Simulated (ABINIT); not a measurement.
# A GW chain in ABINIT: AlN (P6_3/mmc), part 2 of 3

Aim: the G0W0 gap of AlN (P6_3/mmc) on LDA, step by step.

ABINIT 10.8.3; LDA and many-body steps on it, plane waves. Known limits of the many-body steps: not at the basis limit; coarse k mesh.

So far. Step 2 (Ground state): The gap is direct, at Γ.

## 3. Bands along the symmetry lines

Level of this step: DFT, LDA, plane waves, norm-conserving pseudopotentials (ABINIT).

The cheap functional maps the bands first; the places of the edges decide which points the dearer methods must see.

The input, run.abi:

```
acell 3*1.0 Angstrom
rprim 
  3.312115741816 -0.000000000004 0.000000000000
  -1.656057870905 2.868376372688 0.000000000000
  0.000000000000 0.000000000000 4.187563000000
ntypat 2
znucl 13 7
natom 4
typat 1 1 2 2
xred 
  0.333333333333 0.666666666667 0.750000000000
  0.666666666667 0.333333333333 0.250000000000
  0.333333333333 0.666666666667 0.250000000000
  0.666666666667 0.333333333333 0.750000000000
pp_dirpath "pseudos"
pseudos "Al.upf, N.upf"
ecut 36
iscf -2
irdden 1
kptopt 0
nkpt 75
kpt 
  0.00000000 0.00000000 0.00000000
  0.06250000 0.00000000 0.00000000
  0.12500000 0.00000000 0.00000000
  0.18750000 0.00000000 0.00000000
  0.25000000 0.00000000 0.00000000
  0.31250000 0.00000000 0.00000000
  0.37500000 0.00000000 0.00000000
  0.43750000 0.00000000 0.00000000
  0.50000000 0.00000000 0.00000000
  0.47916667 0.04166667 0.00000000
  0.45833333 0.08333333 0.00000000
  0.43750000 0.12500000 0.00000000
  0.41666666 0.16666666 0.00000000
  0.39583333 0.20833333 0.00000000
  0.37500000 0.25000000 0.00000000
  0.35416666 0.29166666 0.00000000
  0.33333333 0.33333333 0.00000000
  0.29166666 0.29166666 0.00000000
  0.25000000 0.25000000 0.00000000
  0.20833333 0.20833333 0.00000000
  0.16666666 0.16666666 0.00000000
  0.12500000 0.12500000 0.00000000
  0.08333333 0.08333333 0.00000000
  0.04166667 0.04166667 0.00000000
  0.00000000 0.00000000 0.00000000
  0.00000000 0.00000000 0.06250000
  0.00000000 0.00000000 0.12500000
  0.00000000 0.00000000 0.18750000
  0.00000000 0.00000000 0.25000000
  0.00000000 0.00000000 0.31250000
  0.00000000 0.00000000 0.37500000
  0.00000000 0.00000000 0.43750000
  0.00000000 0.00000000 0.50000000
  0.06250000 0.00000000 0.50000000
  0.12500000 0.00000000 0.50000000
  0.18750000 0.00000000 0.50000000
  0.25000000 0.00000000 0.50000000
  0.31250000 0.00000000 0.50000000
  0.37500000 0.00000000 0.50000000
  0.43750000 0.00000000 0.50000000
  0.50000000 0.00000000 0.50000000
  0.47916667 0.04166667 0.50000000
  0.45833333 0.08333333 0.50000000
  0.43750000 0.12500000 0.50000000
  0.41666666 0.16666666 0.50000000
  0.39583333 0.20833333 0.50000000
  0.37500000 0.25000000 0.50000000
  0.35416666 0.29166666 0.50000000
  0.33333333 0.33333333 0.50000000
  0.29166666 0.29166666 0.50000000
  0.25000000 0.25000000 0.50000000
  0.20833333 0.20833333 0.50000000
  0.16666666 0.16666666 0.50000000
  0.12500000 0.12500000 0.50000000
  0.08333333 0.08333333 0.50000000
  0.04166667 0.04166667 0.50000000
  0.00000000 0.00000000 0.50000000
  0.50000000 0.00000000 0.50000000
  0.50000000 0.00000000 0.43750000
  0.50000000 0.00000000 0.37500000
  0.50000000 0.00000000 0.31250000
  0.50000000 0.00000000 0.25000000
  0.50000000 0.00000000 0.18750000
  0.50000000 0.00000000 0.12500000
  0.50000000 0.00000000 0.06250000
  0.50000000 0.00000000 0.00000000
  0.33333333 0.33333333 0.50000000
  0.33333333 0.33333333 0.43750000
  0.33333333 0.33333333 0.37500000
  0.33333333 0.33333333 0.31250000
  0.33333333 0.33333333 0.25000000
  0.33333333 0.33333333 0.18750000
  0.33333333 0.33333333 0.12500000
  0.33333333 0.33333333 0.06250000
  0.33333333 0.33333333 0.00000000
istwfk *1
nband 15
nbdbuf 2
tolwfr 1e-08
nstep 40
prtwf 0
prtvol 0
indata_prefix "in"
outdata_prefix "out"
tmpdata_prefix "tmp"
```

The run is started by

```
OMP_NUM_THREADS=1 mpirun -n 4 abinit run.abi > log
```

Numbers of over 12 decimals in the logs are rounded to 6 here.

The program printed:

```text
.Version 10.8.3 of ABINIT. v10.8.2 released Aug 2026.

 Symmetries : space group P6_3/m m c (#194); Bravais hP (primitive hexag.)
[... echo of the input left out ...]
== DATASET  1 ==================================================================
-   mpi_nproc: 4, omp_nthreads: 1 (-1 if OMP is not activated)

--- !DatasetInfo
iteration_state: {dtset: 1, }
dimensions: {natom: 4, nkpt: 75, mband: 15, nsppol: 1, nspinor: 1, nspden: 1, mpw: 2805, }
cutoff_energies: {ecut:  36.0, pawecutdg:  -1.0, }
electrons: {nelect:   1.60000000E+01, charge:   0.00000000E+00, occopt:   1.00000000E+00, tsmear:   1.00000000E-02, }

 Real(R)+Recip(G) space primitive vectors, cartesian coordinates (Bohr,Bohr^-1):
 R(1)=  6.2589916  0.0000000  0.0000000  G(1)=  0.1597701  0.0922433  0.0000000
 R(2)= -3.1294958  5.4204458  0.0000000  G(2)=  0.0000000  0.1844867  0.0000000
 R(3)=  0.0000000  0.0000000  7.9133472  G(3)=  0.0000000  0.0000000  0.1263688
 Unit cell volume ucvol=  2.6847237E+02 bohr^3
 Angles (23,13,12)=  9.00000000E+01  9.00000000E+01  1.20000000E+02 degrees

 getcut: wavevector=  0.0000  0.0000  0.0000  ngfft=  36  36  45
         ecut(hartree)=     36.000   => boxcut(ratio)=   2.05862

--- Pseudopotential description ------------------------------------------------
- Al Generated using ONCVPSP code by D. R. Hamann
- 13.00000   3.00000  180309                  znucl, zion, pspdat
12 -1012 2 -1 1854                            pspcod,pspxc,lmax,lloc,mmax
     nproj     2     2     2
  pspatm : epsatm=    0.57439143
         --- l  ekb(1:nproj) -->
             0    5.725870    0.726131
             1    6.190420    0.914022
             2   -4.229503   -0.925599
 pspatm: atomic psp has been read  and splines computed

- N Generated using ONCVPSP code by D. R. Hamann
-  7.00000   5.00000  180309                  znucl, zion, pspdat
12 -1012 1 -1 1058                            pspcod,pspxc,lmax,lloc,mmax
     nproj     2     2     0
  pspatm : epsatm=    5.30777321
         --- l  ekb(1:nproj) -->
[...]
pspatm: atomic psp has been read  and splines computed

--------------------------------------------------------------------------------

================================================================================
 prteigrs : about to open file out_EIG
 Non-SCF case, kpt    1 (  0.00000  0.00000  0.00000), residuals and eigenvalues=
  3.10E-09  5.30E-09  5.20E-09  2.03E-09  5.71E-09  5.97E-09  9.35E-09  3.14E-09
  7.81E-09  7.81E-09  1.41E-09  4.52E-09  6.11E-09  2.07E-05  3.53E-04
 -3.3554E-01 -1.9833E-01  2.1603E-02  1.5479E-01  1.5479E-01  2.1596E-01
  2.1596E-01  2.7484E-01  3.9603E-01  4.3142E-01  5.7190E-01  5.7190E-01
[...]
Non-SCF case, kpt    2 (  0.06250  0.00000  0.00000), residuals and eigenvalues=
  8.25E-09  2.47E-09  1.91E-09  3.40E-09  3.54E-09  3.34E-09  5.76E-09  5.25E-09
[...]
Non-SCF case, kpt   74 (  0.33333  0.33333  0.06250), residuals and eigenvalues=
[...]
Non-SCF case, kpt   75 (  0.33333  0.33333  0.00000), residuals and eigenvalues=
[...]
-2.3984E-01 -2.3984E-01  2.7583E-02  1.0839E-01  1.0839E-01  1.3657E-01
  1.3657E-01  1.8141E-01  4.6324E-01  4.9807E-01  5.9167E-01  5.9167E-01
[...]
--- !ResultsGS
iteration_state: {dtset: 1, }
comment   : Summary of ground state results
lattice_vectors:
- [  6.2589916,  -0.0000000,   0.0000000, ]
- [ -3.1294958,   5.4204458,   0.0000000, ]
- [  0.0000000,   0.0000000,   7.9133472, ]
lattice_lengths: [   6.25899,    6.25899,    7.91335, ]
lattice_angles: [ 90.000,  90.000, 120.000, ] # degrees, (23, 13, 12)
lattice_volume:   2.6847237E+02
convergence: {deltae:  0.000E+00, res2:  0.000E+00, residm:  9.997E-09, diffor:  0.000E+00, }
etotal    :  -2.56715052E+01
entropy   :   0.00000000E+00
fermie    :   2.74842722E-01
cartesian_stress_tensor: null
pressure_GPa: null
xred      :
- [  3.3333E-01,   6.6667E-01,   7.5000E-01, Al]
- [  6.6667E-01,   3.3333E-01,   2.5000E-01, Al]
- [  3.3333E-01,   6.6667E-01,   2.5000E-01,  N]
- [  6.6667E-01,   3.3333E-01,   7.5000E-01,  N]
cartesian_forces: null
force_length_stats: {min: null, max: null, mean: null, }

 Integrated electronic density in atomic spheres:
 ------------------------------------------------
 Atom  Sphere_radius  Integrated_density
[...]
================================================================================

 ----iterations are completed or convergence reached----

 Mean square residual over all n,k,spin=   52.450E-10; max=  99.965E-10
 reduced coordinates (array xred) for    4 atoms
[...]
0.333333333333      0.666666666667      0.250000000000
       0.666666666667      0.333333333333      0.750000000000

 cartesian coordinates (angstrom) at end:
    1      2e-12     1.912251     3.140672
    2      1.656058     0.956125     1.046891
    3      2e-12     1.912251     1.046891
    4      1.656058     0.956125     3.140672
 length scales=  1.889726125908  1.889726125908  1.889726125908 bohr
              =  1.000000000000  1.000000000000  1.000000000000 angstroms
 prteigrs : about to open file out_EIG
 Eigenvalues (hartree) for nkpt=  75  k points:
 kpt#   1, nband= 15, wtk=  1.00000, kpt=  0.0000  0.0000  0.0000 (reduced coord)
[...]
kpt#   2, nband= 15, wtk=  1.00000, kpt=  0.0625  0.0000  0.0000 (reduced coord)
[...]
kpt#   3, nband= 15, wtk=  1.00000, kpt=  0.1250  0.0000  0.0000 (reduced coord)
[...]
kpt#  74, nband= 15, wtk=  1.00000, kpt=  0.3333  0.3333  0.0625 (reduced coord)
  -0.23955   -0.23955    0.02852    0.09800    0.09800    0.14768    0.14768    0.17862
   0.46661    0.49866    0.59172    0.59172    0.68049    0.69609    0.69609
 kpt#  75, nband= 15, wtk=  1.00000, kpt=  0.3333  0.3333  0.0000 (reduced coord)
  -0.23984   -0.23984    0.02758    0.10839    0.10839    0.13657    0.13657    0.18141
   0.46324    0.49807    0.59167    0.59167    0.68043    0.70901    0.71080

== END DATASET(S) ==============================================================
================================================================================

 -outvars: echo values of variables after computation  --------
            nband          15
             nkpt          75
          spgroup         194
 [... the other variables as echoed above ...]

 Calculation completed.
```

It took 17 s on 4 MPI ranks of Arm Neoverse V1, shared host; peak memory 0.3 GiB.

Numbers from this step:

- gap: 3.298 eV
- k of the valence top: 0, 0, 0
- k of the conduction bottom: 0, 0, 0
- least direct gap: 3.298 eV

The gap is 3.298 eV, as in the run before at this level.

Electronic bands along the path, in eV, zero at the top of the highest filled band; v1 is the highest filled band, c1 the lowest empty one:

```tsv
point	v4	v3	v2	v1	c1	c2	c3	c4
Γ	-3.27	-1.60	-1.60	0.00	3.30	4.26	8.08	8.08
M	-4.49	-4.32	-2.89	-1.46	3.74	7.01	7.12	9.15
K	-4.53	-3.76	-3.76	-2.54	5.13	6.07	8.62	8.62
Γ	-3.27	-1.60	-1.60	0.00	3.30	4.26	8.08	8.08
A	-2.47	-2.47	-2.47	-2.47	5.59	5.59	8.29	8.29
L	-3.25	-3.25	-1.74	-1.74	4.98	4.98	9.13	9.13
H	-5.16	-5.16	-0.81	-0.81	6.77	6.77	7.96	7.96
A	-2.47	-2.47	-2.47	-2.47	5.59	5.59	8.29	8.29
jump to L	-3.25	-3.25	-1.74	-1.74	4.98	4.98	9.13	9.13
M	-4.49	-4.32	-2.89	-1.46	3.74	7.01	7.12	9.15
jump to H	-5.16	-5.16	-0.81	-0.81	6.77	6.77	7.96	7.96
K	-4.53	-3.76	-3.76	-2.54	5.13	6.07	8.62	8.62
```

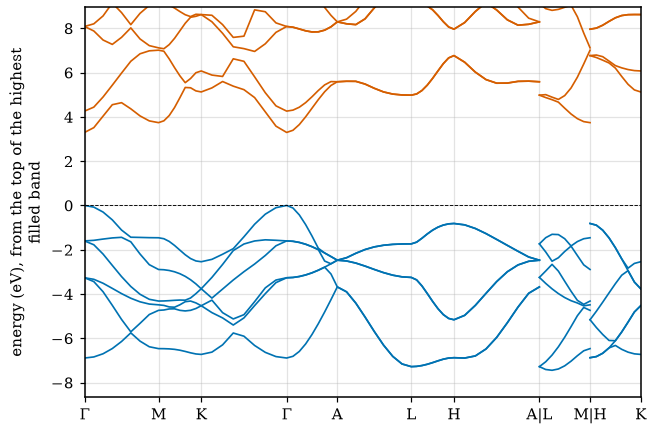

Electronic bands along the path; lines of filled and empty bands in two colours.

## 4. Empty states on the mesh, 3×3×2 mesh, 38 bands

The sums over transitions need many empty states on a uniform mesh; this step solves for them.

The input, run.abi:

```
acell 3*1.0 Angstrom
rprim 
  3.312115741816 -0.000000000004 0.000000000000
  -1.656057870905 2.868376372688 0.000000000000
  0.000000000000 0.000000000000 4.187563000000
ntypat 2
znucl 13 7
natom 4
typat 1 1 2 2
xred 
  0.333333333333 0.666666666667 0.750000000000
  0.666666666667 0.333333333333 0.250000000000
  0.333333333333 0.666666666667 0.250000000000
  0.666666666667 0.333333333333 0.750000000000
pp_dirpath "pseudos"
pseudos "Al.upf, N.upf"
ecut 36
ngkpt 3 3 2
nshiftk 1
shiftk 0 0 0
kptopt 1
chksymbreak 0
iscf -2
irdden 1
istwfk *1
nband 38
nbdbuf 4
tolwfr 1e-09
nstep 60
prtvol 0
indata_prefix "in"
outdata_prefix "out"
tmpdata_prefix "tmp"
```

The program printed:

```text
.Version 10.8.3 of ABINIT. v10.8.2 released Aug 2026.

 Symmetries : space group P6_3/m m c (#194); Bravais hP (primitive hexag.)
[... echo of the input left out ...]
== DATASET  1 ==================================================================
-   mpi_nproc: 4, omp_nthreads: 1 (-1 if OMP is not activated)

--- !DatasetInfo
iteration_state: {dtset: 1, }
dimensions: {natom: 4, nkpt: 6, mband: 38, nsppol: 1, nspinor: 1, nspden: 1, mpw: 2794, }
cutoff_energies: {ecut:  36.0, pawecutdg:  -1.0, }
electrons: {nelect:   1.60000000E+01, charge:   0.00000000E+00, occopt:   1.00000000E+00, tsmear:   1.00000000E-02, }

 Real(R)+Recip(G) space primitive vectors, cartesian coordinates (Bohr,Bohr^-1):
 R(1)=  6.2589916  0.0000000  0.0000000  G(1)=  0.1597701  0.0922433  0.0000000
 R(2)= -3.1294958  5.4204458  0.0000000  G(2)=  0.0000000  0.1844867  0.0000000
 R(3)=  0.0000000  0.0000000  7.9133472  G(3)=  0.0000000  0.0000000  0.1263688
 Unit cell volume ucvol=  2.6847237E+02 bohr^3
 Angles (23,13,12)=  9.00000000E+01  9.00000000E+01  1.20000000E+02 degrees

 getcut: wavevector=  0.0000  0.0000  0.0000  ngfft=  36  36  45
         ecut(hartree)=     36.000   => boxcut(ratio)=   2.05862

--- Pseudopotential description ------------------------------------------------
- Al Generated using ONCVPSP code by D. R. Hamann
- 13.00000   3.00000  180309                  znucl, zion, pspdat
12 -1012 2 -1 1854                            pspcod,pspxc,lmax,lloc,mmax
     nproj     2     2     2
  pspatm : epsatm=    0.57439143
         --- l  ekb(1:nproj) -->
             0    5.725870    0.726131
             1    6.190420    0.914022
             2   -4.229503   -0.925599
 pspatm: atomic psp has been read  and splines computed

- N Generated using ONCVPSP code by D. R. Hamann
-  7.00000   5.00000  180309                  znucl, zion, pspdat
12 -1012 1 -1 1058                            pspcod,pspxc,lmax,lloc,mmax
     nproj     2     2     0
  pspatm : epsatm=    5.30777321
         --- l  ekb(1:nproj) -->
[...]
pspatm: atomic psp has been read  and splines computed

--------------------------------------------------------------------------------

================================================================================
 prteigrs : about to open file out_EIG
 Non-SCF case, kpt    1 (  0.00000  0.00000  0.00000), residuals and eigenvalues=
  4.63E-10  6.92E-11  3.37E-10  1.21E-10  5.93E-10  8.95E-11  4.75E-10  2.64E-10
  1.04E-10  1.65E-10  5.61E-11  5.53E-10  3.44E-10  2.71E-10  1.83E-10  7.70E-11
  4.56E-10  2.06E-10  2.95E-10  3.53E-10  1.77E-10  4.28E-10  7.84E-10  4.16E-10
[...]
8.31E-10  8.60E-10  2.81E-11  1.69E-08  1.30E-09  1.91E-06
 -3.3554E-01 -1.9833E-01  2.1603E-02  1.5479E-01  1.5479E-01  2.1596E-01
  2.1596E-01  2.7484E-01  3.9603E-01  4.3142E-01  5.7190E-01  5.7190E-01
[...]
1.4520E+00  1.5693E+00  1.5693E+00  1.6220E+00  1.6672E+00  1.6672E+00
  1.6963E+00  1.6963E+00
 prteigrs : prtvol=0 or 1, do not print more k-points.

--- !ResultsGS
iteration_state: {dtset: 1, }
comment   : Summary of ground state results
lattice_vectors:
- [  6.2589916,  -0.0000000,   0.0000000, ]
- [ -3.1294958,   5.4204458,   0.0000000, ]
- [  0.0000000,   0.0000000,   7.9133472, ]
lattice_lengths: [   6.25899,    6.25899,    7.91335, ]
lattice_angles: [ 90.000,  90.000, 120.000, ] # degrees, (23, 13, 12)
lattice_volume:   2.6847237E+02
convergence: {deltae:  0.000E+00, res2:  0.000E+00, residm:  9.966E-10, diffor:  0.000E+00, }
etotal    :  -2.56715052E+01
entropy   :   0.00000000E+00
fermie    :   2.74842722E-01
cartesian_stress_tensor: null
pressure_GPa: null
xred      :
- [  3.3333E-01,   6.6667E-01,   7.5000E-01, Al]
- [  6.6667E-01,   3.3333E-01,   2.5000E-01, Al]
- [  3.3333E-01,   6.6667E-01,   2.5000E-01,  N]
- [  6.6667E-01,   3.3333E-01,   7.5000E-01,  N]
cartesian_forces: null
force_length_stats: {min: null, max: null, mean: null, }

 Integrated electronic density in atomic spheres:
 ------------------------------------------------
 Atom  Sphere_radius  Integrated_density
[...]
================================================================================

 ----iterations are completed or convergence reached----

 Mean square residual over all n,k,spin=   40.705E-11; max=  99.664E-11
 reduced coordinates (array xred) for    4 atoms
[...]
0.333333333333      0.666666666667      0.250000000000
       0.666666666667      0.333333333333      0.750000000000

 cartesian coordinates (angstrom) at end:
    1      2e-12     1.912251     3.140672
    2      1.656058     0.956125     1.046891
    3      2e-12     1.912251     1.046891
    4      1.656058     0.956125     3.140672
 length scales=  1.889726125908  1.889726125908  1.889726125908 bohr
              =  1.000000000000  1.000000000000  1.000000000000 angstroms
 prteigrs : about to open file out_EIG
 Eigenvalues (hartree) for nkpt=   6  k points:
 kpt#   1, nband= 38, wtk=  0.05556, kpt=  0.0000  0.0000  0.0000 (reduced coord)
[...]
0.71188    0.74011    0.86446    0.86446    0.90598    0.94189    1.09291    1.09464
   1.16813    1.16813    1.25532    1.25532    1.43800    1.43800    1.45197    1.56929
   1.56929    1.62201    1.66721    1.66721    1.69633    1.69633
 prteigrs : prtvol=0 or 1, do not print more k-points.

== END DATASET(S) ==============================================================
================================================================================

 -outvars: echo values of variables after computation  --------
            nband          38
             nkpt           6
          spgroup         194
 [... the other variables as echoed above ...]

 Calculation completed.
```

Elapsed: 6.3 s, on 4 MPI ranks; peak memory 0.25 GiB.

This step gave:

```
gap                                                           : 3.298 eV
k of the valence top                                          : 0, 0, 0
k of the conduction bottom                                    : 0, 0, 0
least direct gap                                              : 3.298 eV
k points computed                                             : 6
lowest point of the top converged band, above the valence top : 31.30 eV
```

On this mesh the gap is 3.298 eV.

## 5. Screening, 3×3×2 mesh, 34 bands, screening to 106.1 eV

The RPA dielectric matrix is built and inverted for each q.

This step: RPA screening on LDA, plane waves, norm-conserving pseudopotentials.

Changes to run.abi since step 4:

```diff
@@ -22,10 +22,11 @@
 chksymbreak 0
-iscf -2
-irdden 1
 istwfk *1
-nband 38
-nbdbuf 4
-tolwfr 1e-09
-nstep 60
-prtvol 0
+occopt 1
+irdwfk 1
+optdriver 3
+nband 34
+ecuteps 3.9
+inclvkb 2
+awtr 1
+symchi 1
 indata_prefix "in"
```

The program printed:

```text
.Version 10.8.3 of ABINIT. v10.8.2 released Aug 2026.

 Symmetries : space group P6_3/m m c (#194); Bravais hP (primitive hexag.)
[... echo of the input left out ...]
== DATASET  1 ==================================================================
-   mpi_nproc: 4, omp_nthreads: 1 (-1 if OMP is not activated)

--- !DatasetInfo
iteration_state: {dtset: 1, }
dimensions: {natom: 4, nkpt: 6, mband: 34, nsppol: 1, nspinor: 1, nspden: 1, mpw: 2794, }
cutoff_energies: {ecut:  36.0, pawecutdg:  -1.0, }
electrons: {nelect:   1.60000000E+01, charge:   0.00000000E+00, occopt:   1.00000000E+00, tsmear:   1.00000000E-02, }

 SCREENING: Calculation of the susceptibility and dielectric matrices

 Based on a program developped by R.W. Godby, V. Olevano, G. Onida, and L. Reining.
 Incorporated in ABINIT by V. Olevano, G.-M. Rignanese, and M. Torrent.
.Using double precision arithmetic ; gwpc =  8

[... cell and pseudopotentials left out ...]
--------------------------------------------------------------------------------

 ==== K-mesh for the wavefunctions ====
 Number of points in the irreducible wedge :     6
[... list of points left out ...]
 Together with 24 symmetry operations and time-reversal symmetry
 yields    18 points in the full Brillouin Zone.

 ==== Q-mesh for the screening function ====
 Number of points in the irreducible wedge :     6
[... list of points left out ...]
 Together with 24 symmetry operations and time-reversal symmetry
 yields    18 points in the full Brillouin Zone.

 setmesh: FFT mesh size selected  =    24x   24x   30
          total number of points  =        17280

 vcoul_init : cutoff-mode = AUXILIARY_FUNCTION
 q-points for optical limit:   1
     1)      0.000010    0.000020    0.000030

- screening: taking advantage of time-reversal symmetry
- Maximum band index for partially occupied states nbvw = 8
- Remaining bands to be divided among processors   nbcw = 26
- Number of bands treated by each node ~6

 Number of electrons calculated from density =   16.0000; Expected =   16.0000
 average of density, n =  0.059596
 r_s =    1.5882
 omega_plasma =   23.5486 [eV]

 calculating chi0 at frequencies [eV] :
  1    0.000000E+00    0.000000E+00
  2    0.000000E+00    2.354864E+01

--------------------------------------------------------------------------------
  q-point number  1        q = ( 0.000000, 0.000000, 0.000000) [r.l.u.]
--------------------------------------------------------------------------------
[... chi0 elements left out ...]
 For q-point:  0.000010 0.000020 0.000030
  dielectric constant =   4.8308
  dielectric constant without local fields =   5.2669

  Average fulfillment of the sum rule on Im[epsilon] for q-point    1 :     42.97  [%]
[... wings left out ...]
  q-point number  2        q = ( 0.333333, 0.000000, 0.000000) [r.l.u.]
--------------------------------------------------------------------------------
[... chi0 elements left out ...]
  Average fulfillment of the sum rule on Im[epsilon] for q-point    2 :     59.55  [%]

 [... 4 further q-points ...]
```

Elapsed: 3.7 s, on 4 MPI ranks; peak memory 0.4 GiB.

Numbers from this step:

```
ε∞ with local fields, on this mesh, along the program's q direction : 4.831
the same without local fields                                       : 5.267
plasma frequency                                                    : 23.55 eV
plane waves in the screening matrix                                 : 97
```

Local fields lower ε∞ by 8 %. On a Γ-centred mesh this coarse the value itself is usually too large, while a short band sum pulls it down.

[end of part 2 of 3]

[Paths, hosts, dates, memory and timing lines, banners, echoed tables and standing remarks are left out of the program output.]

[Logs are printed without paths, hosts, clocks, repeated set-up lines and the standing remarks that a program may print on its own settings, such as how far it seeks lower states.]

[Runs of the session that timed out or met a known fault of the program may be left out.]

[Hosts, paths, dates, database ids (printed as entryN), source tags and the programs' standing remarks are cut or masked in the printed files.]

[G0W0 gaps are taken among the corrected bands and points alone; a level outside them can change the order at an edge.]

[Where the unnamed code stands beside ABINIT at settings called matched, ABINIT's density can come from a denser mesh and the files from another edition; pairs whose starting gaps differed by over 0.03 eV were left out, so agreement reads better than it is.]
